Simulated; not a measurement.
# KVF₃: constrained or rigid moments?

KVF₃ in the cubic space group Pm3̄m, a = 4.131 Å. Both sets of couplings belong to the same antiferromagnetic state, computed with PBEsol+U (a plane-wave cutoff of 420 eV and 4 × 8 × 8 k-points for the magnetic cell of 10 atoms), with U = 3.2 eV on V d. One comes from small turns of the moments, whose directions were held while everything else could respond; the other from the magnetic force theorem: the moments turn rigidly by small angles and nothing else responds. Energies follow E = −Σ J(ij) e(i)·e(j) with each pair counted twice, so J > 0 favours parallel moments.

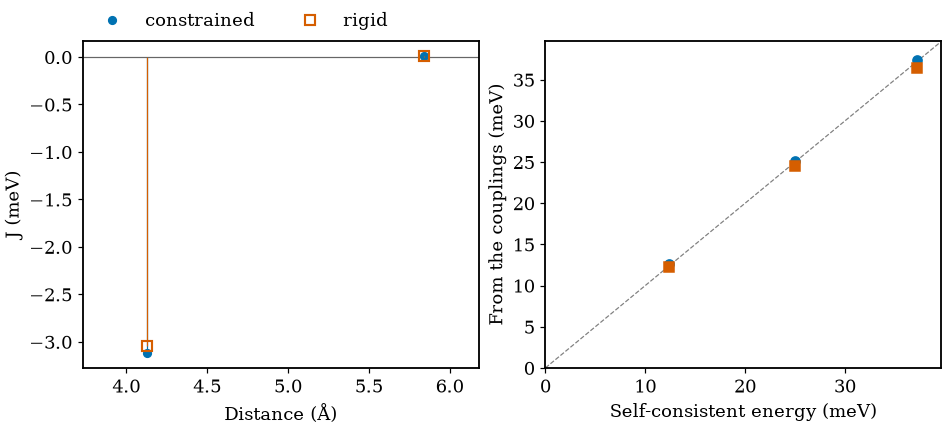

At 4.13 Å, where coupling is strongest, J is −3.12 meV with constrained and −3.04 meV with rigid moments. The second plot sets the energies of three other collinear orders, as the couplings predict them, against self-consistent runs (all per magnetic atom and from this state). The constrained set is off by 0.18 meV at most, the rigid one by 0.76 meV, so for these orders the constrained couplings come closer on the whole. Rigid moments are the cheaper approximation; they can miss the size of a coupling and at times its sign. Whether the real crystal orders in this way isn't compared here.

What the underlying runs cost (PBEsol+U, spin-polarised, KVF3, cutoff 420 eV), all on 4 threads of Arm Neoverse V2, shared host:

| run | atoms | k-mesh | runs | wall time |
| --- | --- | --- | --- | --- |
| SCF | 5 | 8×8×8 | 1 | 4.2 s |
| SCF | 10 | 8×4×8 | 1 | 8 s |
| SCF | 10 | 8×8×4 | 1 | 7.7 s |
| SCF, exchange couplings and bands, from a saved state | 10 | 4×8×8 | 2 | 33 s to 3.6 min each |

Each time is that of one step. Some steps read the files of earlier runs, which need not all be listed here.
